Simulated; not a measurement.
## CH$_{4}$SSi: single-point calculation

System: CH$_{4}$SSi.
Method: RKS PBE-QIDH (frozen core)/def2-TZVPP.

The geometry comes from this level: PBE0-D4/def2-TZVP.

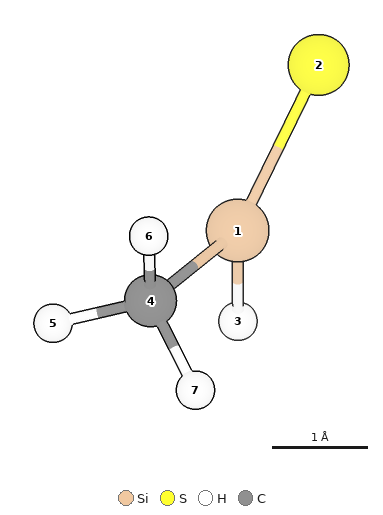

Fig. 1: The structure (ball-and-stick view, seen at a tilt; atoms are numbered from 1 in the order of the input). Bond lengths as drawn: C–H 1.09 Å, C–Si 1.85 Å, H–Si 1.49 Å and S–Si 1.94 Å.

**Summary**

- outcome: converged
- total energy: −19803.4665 eV
- mean-field energy: −19798.6919 eV
- SCF solution under orbital rotations: stable
- hardware: 8 threads of Arm Neoverse V1, 23 GiB of memory available, shared host
- wall time: 1.3 s (CPU time 8.8 s)
- peak memory: 0.54 GiB

**Input**
```yaml
crystal:
  periodic: [false, false, false]
  atoms:
    - {symbol: Si, position_ang: [-0.734397, 0.520094, -0.073456]}
    - {symbol: S, position_ang: [-2.137827, -0.615219, -0.788577]}
    - {symbol: H, position_ang: [-0.477784, 1.901469, -0.564149]}
    - {symbol: C, position_ang: [0.466772, 0.103736, 1.274337]}
    - {symbol: H, position_ang: [1.490785, 0.189530, 0.897297]}
    - {symbol: H, position_ang: [0.302536, -0.904883, 1.652582]}
    - {symbol: H, position_ang: [0.365648, 0.821550, 2.094522]}
basis:
  gaussian: {orbitals: def2-TZVPP}
hamiltonian: {xc: {name: PBE-QIDH}}
```

Command:
```bash
dft run in.yaml --threads 8 --pin off --events-out ev --progress --plain --max-ram 19148MiB
```

**What the program printed**
```
Functional definition: PBE-QIDH
  name "PBE-QIDH"
  cite "Brémond, Sancho-García, Pérez-Jiménez & Adamo, J. Chem. Phys. 141, 031101 (2014) doi:10.1063/1.4890314"
  cite "Perdew, Burke & Ernzerhof, Phys. Rev. Lett. 77, 3865 (1996) doi:10.1103/PhysRevLett.77.3865"
  parameter a = 3^(-1/3)
  parameter c = 1/3
  exchange = (1 - a)*pbe_x + a*exact_x
  correlation = (1 - c)*pbe_c + c*(mp2_os + mp2_ss)
969 factors; integrals over basis functions are off by at most 1.0e-3 eV
mean field evaluation 1: about -19795.9645 eV, gradient 3.2e1 eV
mean field evaluation 2: about -19796.1155 eV, gradient 3.3e1 eV
mean field evaluation 4: about -19798.6675 eV, gradient 2.5e0 eV
mean field evaluation 8: about -19798.6916 eV, gradient 2.3e-1 eV
mean field evaluation 16: about -19798.6919 eV, gradient 9.4e-5 eV
mean field -19798.69190280 eV, -727.5885073926 hartree, gradient 9.2e-6 eV, S^2 0.000000; 0 other end points of the search recorded, 0 dependent functions left out
11 core orbitals not correlated: weight in the atoms' cores, before any rotation towards them, 1.000 or more for the frozen orbitals, at most 0.000 for the correlated occupied ones
reference -19798.69191376 eV, -727.5885077952 hartree; 9, 9 occupied and 151, 151 virtual orbitals, 969 factors
second order -14.32376365 eV of doubles, -0.00000000 eV of singles
Total energy: -19803.46650164 eV, -727.7639706636 hartree
```
